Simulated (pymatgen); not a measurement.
# MnFeGe: X-ray and neutron lines compared

MnFeGe in the hexagonal space group P6₃/mmc; a = 4.101 Å and c = 5.047 Å (computed by DFT). The two patterns below are simulations from the same structure, for Co Kα₁ radiation (1.7890 Å) and neutrons of 1.5402 Å (without magnetic scattering). The axis d doesn’t depend on the wavelength, so lines of the same planes stand at the same place.

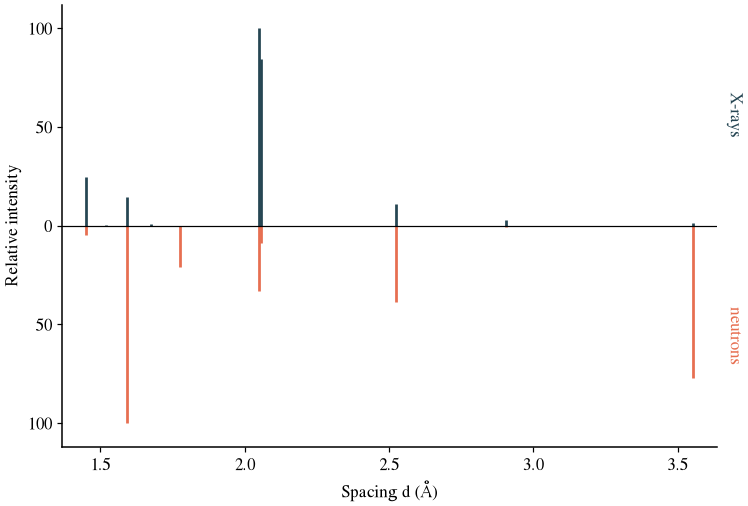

In the range that both cover, (110) (d = 2.050 Å) is the strongest line with X-rays and (112) (d = 1.591 Å) with neutrons. (112) goes from 15 % with X-rays to 100 % with neutrons. (102) goes from 84 % with X-rays to 9 % with neutrons. X-rays scatter from electrons, so Ge with 32 of them outweighs Mn with 25, and the atoms' scattering falls off towards small d. Neutrons scatter from nuclei, without such a fall-off, and with scattering lengths that have nothing to do with the number of electrons: 8.2 fm for Ge, 9.4 fm for Fe and −3.7 fm for Mn. The negative sign of Mn means a phase opposite to that of the other nuclei. The X-ray pattern was computed with B factors of 0.4 to 0.5 Å², the neutron pattern with the atoms at rest. Both patterns are scaled to their strongest line in the range shown; lines under about 0.5 % are missing. The run says nothing on whether this crystal structure is the stable one.

Measured cost of the runs behind these results (pymatgen, MnFeGe), all on 1 thread of Arm Neoverse V1, shared host:

| run | wall time |
| --- | --- |
| X-ray powder pattern | 1.5 s |
| neutron powder pattern | 1.5 s |
